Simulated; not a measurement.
# Infrared spectrum of KCl from first principles

KCl, cubic, space group Pm3̄m (No. 221), with a = 3.636 Å. The modes were computed with LDA by linear response (a plane-wave cutoff of 420 eV and 8 × 8 × 8 k-points), at the computed lattice constants. Each line is drawn with a width of 10 cm⁻¹, chosen for the plot; the lines are those of transverse modes, and the longitudinal ones of polar modes lie higher.

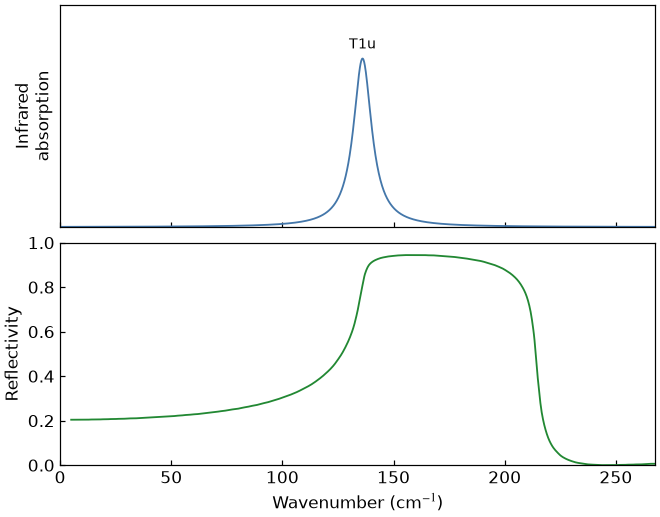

With two atoms in the primitive cell there are 3 optical modes. The two transverse ones lie at 136.1 cm⁻¹; the longitudinal one is lifted by its electric field. The vibrations raise the dielectric constant from 2.83 (electrons alone) to 6.99. By the Lyddane–Sachs–Teller relation the longitudinal partner of the single infrared mode then lies at 214 cm⁻¹. More than 80 % of the light is reflected from about 135 to 210 cm⁻¹: the reststrahlen band. The reflectivity treats each mode as an oscillator whose damping is assumed to be 2 % of its frequency. Away from the zone centre this structure has imaginary frequencies with LDA, so it isn't stable at this level.

This is not the usual form of KCl, which has the space group Fm3̄m.

Measured cost: 7.3 s on 4 threads of Arm Neoverse V2, shared host (DFPT phonons, LDA, KCl, 2 atoms, k-mesh 8×8×8, cutoff 420 eV).
